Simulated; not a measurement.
# Gaps and forces of glassy 69GeO2-31ZnO (mol %) (78 atoms) up the ladder of functionals

Aim: see how levels and forces of glassy 69GeO2-31ZnO (mol %) (78 atoms) change from semilocal to hybrid functionals, and at what cost.

Method: Kohn-Sham DFT, PBE, PAW (set soft_2), plane waves.

### Step 1. The starting structure

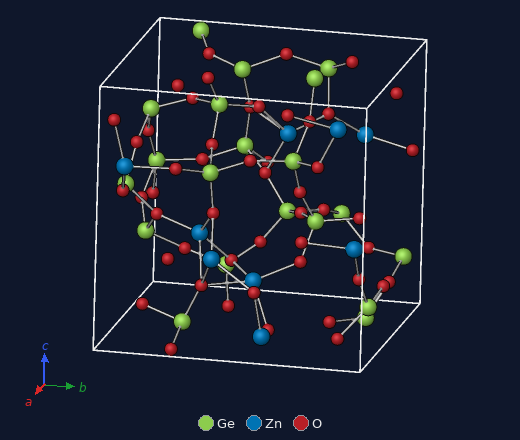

The starting structure, seen slightly off an axis (germanium green, zinc blue, oxygen red). Bonds to atoms that aren't drawn are left out. Some periodic images of atoms are drawn too.

The cell holds 78 atoms: 20 Ge, 9 Zn and 49 O. Its edges and angles: a = 10.468 Å, b = 10.468 Å, c = 10.468 Å, α = 90.0°, β = 90.0°, γ = 90.0°. 78 atoms (20 Ge, 9 Zn, 49 O) placed at random at 3.98 g/cm³, melted at 4000 K for 10 ps at fixed volume with the Morse and Coulomb pair potential with partial charges (Pedone, Malavasi, Menziani, Cormack and Segre, J. Phys. Chem. B 110, 11780 (2006)). Quenched from 4000 K to 300 K at 20 K/ps and fixed volume, held 10 ps at zero pressure.

Before any run, some limits are plain. The quench rate of 20 K/ps far exceeds what a furnace or splat quench reaches, so expect more defects and frozen-in strain than in a real sample. The starting topology of bonds comes from the classical model, and needn't be the one that DFT or experiment would give. The Brillouin zone is sampled at Γ only, in a cell whose shortest periodic width is 10 Å.

### Step 2. Plane-wave single point

This run is the reference for what follows, at a cutoff of 420 eV.

input.yaml reads:

```yaml
crystal:
  lattice:
    - [10.46827, 0.0, 0.0]
    - [0.0, 10.46827, 0.0]
    - [0.0, 0.0, 10.46827]
  atoms:
    - { symbol: Ge, position: [0.43747, 0.06195, 0.31239] }
    - { symbol: Ge, position: [0.78025, 0.37304, 0.64663] }
    - { symbol: Ge, position: [0.51455, 0.34224, 0.83452] }
    - { symbol: Ge, position: [0.61642, 0.02272, 0.53251] }
    - { symbol: Ge, position: [0.17979, 0.0398, 0.51008] }
    - { symbol: Ge, position: [0.10667, 0.957, 0.20307] }
    - { symbol: Ge, position: [0.69597, 0.95819, 0.16484] }
    - { symbol: Ge, position: [0.23192, 0.36406, 0.89517] }
    - { symbol: Ge, position: [0.01252, 0.70082, 0.32003] }
    - { symbol: Ge, position: [0.13588, 0.35975, 0.58066] }
    - { symbol: Ge, position: [0.37894, 0.35341, 0.19259] }
    - { symbol: Ge, position: [0.74278, 0.27436, 0.06455] }
    - { symbol: Ge, position: [0.73837, 0.67362, 0.70445] }
    - { symbol: Ge, position: [0.28689, 0.55763, 0.3889] }
    - { symbol: Ge, position: [0.62318, 0.7204, 0.99285] }
    - { symbol: Ge, position: [0.40032, 0.06256, 0.76578] }
    - { symbol: Ge, position: [0.01268, 0.15743, 0.96736] }
    - { symbol: Ge, position: [0.35029, 0.8743, 0.02735] }
    - { symbol: Ge, position: [0.12381, 0.66291, 0.89613] }
    - { symbol: Ge, position: [0.57176, 0.72592, 0.43834] }
    - { symbol: Zn, position: [0.66593, 0.51867, 0.21978] }
    - { symbol: Zn, position: [0.62575, 0.30532, 0.37309] }
    - { symbol: Zn, position: [0.29493, 0.55477, 0.68419] }
    - { symbol: Zn, position: [0.88666, 0.40856, 0.34957] }
    - { symbol: Zn, position: [0.90386, 0.94562, 0.43687] }
    - { symbol: Zn, position: [0.91662, 0.08174, 0.6828] }
    - { symbol: Zn, position: [0.01941, 0.78314, 0.62699] }
    - { symbol: Zn, position: [0.88958, 0.87044, 0.88016] }
    - { symbol: Zn, position: [0.88013, 0.60109, 0.0705] }
    - { symbol: O, position: [0.15977, 0.66523, 0.36963] }
    - { symbol: O, position: [0.92821, 0.57998, 0.24765] }
    - { symbol: O, position: [0.16062, 0.20712, 0.5233] }
    - { symbol: O, position: [0.62564, 0.32174, 0.962] }
    - { symbol: O, position: [0.28134, 0.45838, 0.26255] }
    - { symbol: O, position: [0.25962, 0.46512, 0.51908] }
    - { symbol: O, position: [0.89713, 0.26869, 0.6832] }
    - { symbol: O, position: [0.55638, 0.12799, 0.41264] }
    - { symbol: O, position: [0.77902, 0.04723, 0.55176] }
    - { symbol: O, position: [0.9455, 0.75627, 0.45749] }
    - { symbol: O, position: [0.63471, 0.68707, 0.29744] }
    - { symbol: O, position: [0.42344, 0.63809, 0.42434] }
    - { symbol: O, position: [0.94473, 0.04403, 0.86259] }
    - { symbol: O, position: [0.40873, 0.46743, 0.80868] }
    - { symbol: O, position: [0.34898, 0.3589, 0.02857] }
    - { symbol: O, position: [0.30928, 0.01568, 0.40084] }
    - { symbol: O, position: [0.26777, 0.94007, 0.14695] }
    - { symbol: O, position: [0.37729, 0.19713, 0.24129] }
    - { symbol: O, position: [0.89836, 0.26865, 0.00016] }
    - { symbol: O, position: [0.28765, 0.0295, 0.65036] }
    - { symbol: O, position: [0.0369, 0.06012, 0.10015] }
    - { symbol: O, position: [0.38972, 0.97705, 0.89699] }
    - { symbol: O, position: [0.97081, 0.69807, 0.94096] }
    - { symbol: O, position: [0.70172, 0.58644, 0.04792] }
    - { symbol: O, position: [0.79306, 0.9418, 0.29354] }
    - { symbol: O, position: [0.52362, 0.40494, 0.25172] }
    - { symbol: O, position: [0.65402, 0.68262, 0.56639] }
    - { symbol: O, position: [0.01349, 0.42008, 0.49197] }
    - { symbol: O, position: [0.71719, 0.85103, 0.04098] }
    - { symbol: O, position: [0.85408, 0.79042, 0.72181] }
    - { symbol: O, position: [0.56502, 0.88877, 0.46127] }
    - { symbol: O, position: [0.47639, 0.76681, 0.03497] }
    - { symbol: O, position: [0.04449, 0.96771, 0.59031] }
    - { symbol: O, position: [0.16441, 0.51207, 0.9484] }
    - { symbol: O, position: [0.17005, 0.3835, 0.73842] }
    - { symbol: O, position: [0.79465, 0.52404, 0.70864] }
    - { symbol: O, position: [0.40332, 0.21794, 0.81865] }
    - { symbol: O, position: [0.14356, 0.67067, 0.72907] }
    - { symbol: O, position: [0.538, 0.04223, 0.67244] }
    - { symbol: O, position: [0.08116, 0.00799, 0.35894] }
    - { symbol: O, position: [0.62006, 0.34184, 0.709] }
    - { symbol: O, position: [0.63515, 0.70791, 0.83084] }
    - { symbol: O, position: [0.23162, 0.77382, 0.95736] }
    - { symbol: O, position: [0.76269, 0.34616, 0.2132] }
    - { symbol: O, position: [0.15384, 0.22074, 0.92262] }
    - { symbol: O, position: [0.53173, 0.97694, 0.20314] }
    - { symbol: O, position: [0.03464, 0.8098, 0.20486] }
    - { symbol: O, position: [0.70802, 0.11592, 0.10936] }
    - { symbol: O, position: [0.74489, 0.37982, 0.48488] }
kpoints:
  mp_grid: { grid: [1, 1, 1] }
hamiltonian:
  xc: pbe
scf:
  occupations: { method: fixed }
output:
  forces: true
  stress: true
  populations: true
  dos:
    method: { smearing: { sigma: 0.08 } }
    de: 0.1
    projected: { site_lists: { Ge: [Ge], O: [O], Zn: [Zn] } }
  eigenvalues: true
  write_density: true
  write_potential: true
  volumetric_format: npy
```

Started as:

```
dft run input.yaml --threads 4 --pin off --max-ram 8192MiB --backend cpu --events-out ev --progress --plain --runs-dir out
```

Numbers of over 12 decimals in the logs are rounded to 6 here.

The log of the run:

```text
Engine: dft, x86_64-unknown-linux-gnu
Pseudopotentials: kind: paw
Pseudopotential: Ge, paw, valence charge 14, recommended cutoff 420 eV (normal), Ge.paw
Pseudopotential: Zn, paw, valence charge 12, recommended cutoff 420 eV (normal), Zn.paw
Pseudopotential: O, paw, valence charge 6, recommended cutoff 420 eV (normal), O.paw
[... 5 lines on functional and potentials left out ...]
Crystal: 78 atoms, lattice volume = 1147.162 Å³
Basis set: ecut = 420 eV, 22335 PW (Γ), exchange–correlation on 144×144×144 points (8 copies of the dense FFT grid, shifted against one another)
Bands: 419, of which v1, the nominal top of the filled ones, is band 341 counted from 1 (340 counted from 0)
Symmetry: 1 space group operations
Space group: P1 (ITA 1), of the structure as read, at distance tolerance 1.0e-4 Å
k-points: 1
[... 7 lines on functional and potentials left out ...]
Initial density: superposition of atomic densities (neutral atoms: chi_scale 0, normalization atom), corrected by the library's trained network
Initial wavefunctions: pseudopotential atomic-orbital guess
Functional: x = pbe(κ = 0.804, μ = 0.219515), c = pbe(β = 0.066725)
SCF iter   1: F=—  HF=-143559.828925 eV  |F-HF|=—  |Δ(HF+E_count)|=         —  Δρ=2.77e-3  dr2=8.72e-2  ethr=1.77e-3  ⟨swp⟩=5.0  Hψ=1392  notcnv=0  defer=74
preconditioner: auto → Resta (q_TF=auto, 2.502 Å⁻¹)  ε∞=3.3  [insulator: Δε(μ)=1.482 eV  Ē_g=19.039 eV  n_scr=304 (ndim 8)  ℏωp=28.6 eV  f_vac=0.237  ε∞_Penn≈3.3]
SCF iter   2: F=—  HF=-143559.835170 eV  |F-HF|=—  |Δ(HF+E_count)|=   6.24e-3  Δρ=1.43e-3  dr2=1.82e-2  ethr=1.28e-5  ⟨swp⟩=2.0  Hψ=725  notcnv=0  defer=76
SCF iter   3: F=—  HF=-143559.837137 eV  |F-HF|=—  |Δ(HF+E_count)|=   1.97e-3  Δρ=6.02e-4  dr2=5.57e-3  ethr=2.66e-6  ⟨swp⟩=2.0  Hψ=563  notcnv=0  defer=76
SCF iter   4: F=—  HF=-143559.837688 eV  |F-HF|=—  |Δ(HF+E_count)|=   5.50e-4  Δρ=1.94e-4  dr2=4.96e-4  ethr=8.17e-7  ⟨swp⟩=2.0  Hψ=547  notcnv=0  defer=76
SCF iter   5: F=—  HF=-143559.837786 eV  |F-HF|=—  |Δ(HF+E_count)|=   9.84e-5  Δρ=1.20e-4  dr2=1.62e-4  ethr=7.27e-8  ⟨swp⟩=2.0  Hψ=560  notcnv=0  defer=72
SCF iter   6: F=—  HF=-143559.837810 eV  |F-HF|=—  |Δ(HF+E_count)|=   2.36e-5  Δρ=3.44e-5  dr2=1.36e-5  ethr=2.37e-8  ⟨swp⟩=2.0  Hψ=560  notcnv=0  defer=70
SCF iter   7: F=—  HF=-143559.839245 eV  |F-HF|=—  |Δ(HF+E_count)|=   1.44e-3  Δρ=2.03e-5  dr2=4.18e-6  ethr=2.00e-9  ⟨swp⟩=2.0  Hψ=688  notcnv=0  defer=70
SCF iter   8: F=—  HF=-143559.839246 eV  |F-HF|=—  |Δ(HF+E_count)|=   1.41e-6  Δρ=6.92e-6  dr2=5.63e-7  ethr=6.13e-10  ⟨swp⟩=2.0  Hψ=588  notcnv=0  defer=70
SCF iter   9: F=—  HF=-143559.839247 eV  |F-HF|=—  |Δ(HF+E_count)|=   4.81e-7  Δρ=3.60e-6  dr2=1.39e-7  ethr=8.25e-11  ⟨swp⟩=2.0  Hψ=665  notcnv=0  defer=70
SCF iter  10: F=-143559.839247 eV  HF=-143559.839247 eV  |F-HF|=8.93e-9  |Δ(HF+E_count)|=   3.45e-8  Δρ=1.34e-6  dr2=2.05e-8  ethr=1.47e-11  ⟨swp⟩=16.0  Hψ=3148  notcnv=0
SCF 1 converged in 10 iterations: F = -143559.839247 eV  dr2 = 2.05e-8
  greatest PAW one-centre occupation: 0.999 electrons in one spin orbital (limit 2), on the Ge atom at site 4 (counted from 0), in its partial waves of l = 2
SCF converged after 10 iterations
Free energy (F): -143559.839247 eV
Harris-Foulkes:  -143559.839247 eV  (|F-HF|=8.93e-9)
Internal energy: -143559.839247 eV  (E = F + TS)
E sigma→0 (E₀):  -143559.839247 eV
Fermi energy:    4.403716 eV
--- Per-component energies (eV) ---
  E_band       = -5162.179817
  E_kinetic    = 12033.484205
  E_local      = -102185.819827  (includes V_loc(G=0)·N_el)
  E_nonlocal   = 16483.161598
  E_hartree    = 43367.059501
  E_xc         = -6311.542712
  E_vxc        = -6314.789789  (∫ρ·V_xc dr)
  E_paw        = -64805.654426  (= ΣΔE_a)
  E_vpaw       = -11912.450414  (= ΣTr[D̂ρ^β])
  E_aug_tail   = 0.126168  (compensation charges beyond the density's cutoff)
  E_ewald      = -42140.653754
  E_smearing   = -0.000000  (= −TS)
  E_closure    = -0.000000  (closes the sum)
  Σ components = -143559.839247   (vs F -143559.839247, Δ=0.00e0)
--- Forces (eV/Å), atoms counted from 1 ---
  atom   1  Ge    -0.12094885    -0.44572278    -0.55726709
  atom   2  Ge    -1.47583791    -1.12305807     0.62016451
  atom   3  Ge     1.41207903    -0.05070051    -0.15886493
  atom   4  Ge     1.46201330     1.00524685     0.82844266
  atom   5  Ge     1.43562438     1.32286436     0.60119932
  atom   6  Ge     1.32746832     0.15335155     0.46242213
  atom   7  Ge     0.17875778     1.92794159     2.36725602
  atom   8  Ge     1.83248120     1.52160201     1.17334458
  atom   9  Ge    -1.09254713    -0.76622558     1.19394428
  atom  10  Ge    -1.72535614    -1.81192801    -2.07673988
  atom  11  Ge     0.82118255    -1.45184214    -2.02905011
  atom  12  Ge     0.36542566    -3.03043325    -0.23358040
  atom  13  Ge    -0.66601834     0.60515275     0.34807108
  atom  14  Ge    -0.82978379     2.13883012    -1.10739704
[...]
atom  77  O      0.28912104     0.75357136    -0.91293223
  atom  78  O     -0.09918435     0.27052035    -2.26236556
  max |Σ_I F_I| component: 4.38e-5 eV/Å
--- Stress (GPa, compression-positive) ---
        5.863955       0.279112      -0.467206
        0.279113       7.291148      -0.241611
       -0.467206      -0.241611       7.627264
  P = ⅓ Tr σ = 6.9275 GPa (69.275 kbar)
--- Band table (eV) ---
  k-point 0: bands = ["-20.5870", "-20.4960", "-20.4835", "-20.4757", [... 403 levels ...], "13.4615", "13.4835", "13.5594", "13.6142", "13.6742", "13.7718", "13.7905", "13.8331", "13.8950", "13.9411", "13.9644", "14.0470"]
--- Löwdin populations: 78 sites ---
  site symbol       q [e]
     0     Ge     12.3924
     1     Ge     12.4122
     2     Ge     12.3943
[...]
77      O      7.0161
  spilling = 0.005901 (of n_electrons = 682.000000)
```

Run time: 18 s. Hardware: 4 threads of Intel Xeon 6975P-C (Granite Rapids), shared host; peak memory 1.7 GiB; 61 s of CPU time.

The column dr2 measures how far the density is from self-consistency, as an energy; F and HF (Harris–Foulkes) agree once it is small.

Read from the output:

```
free energy                                      : -143559.8392 eV
free energy per atom                             : -1840.5108 eV/atom
SCF cycles                                       : 10
pressure                                         : 6.927 GPa
r.m.s. force component                           : 1.139 eV/Å
longest force                                    : 3.986 eV/Å
Fermi energy                                     : 4.404 eV
gap (highest filled to lowest empty level) : 1.406 eV
spilling of the projection                       : 0.005901
```

The r.m.s. force component of 1.1 eV/Å and the pressure of 6.9 GPa set the scale for the differences below.

[end of part 1 of 4]

[Logs are printed without paths, hosts, clocks, repeated set-up lines and the standing remarks that a program may print on its own settings, such as how far it seeks lower states.]

[Hosts, paths, dates, database ids (printed as entryN), source tags and the programs' standing remarks are cut or masked in the printed files.]
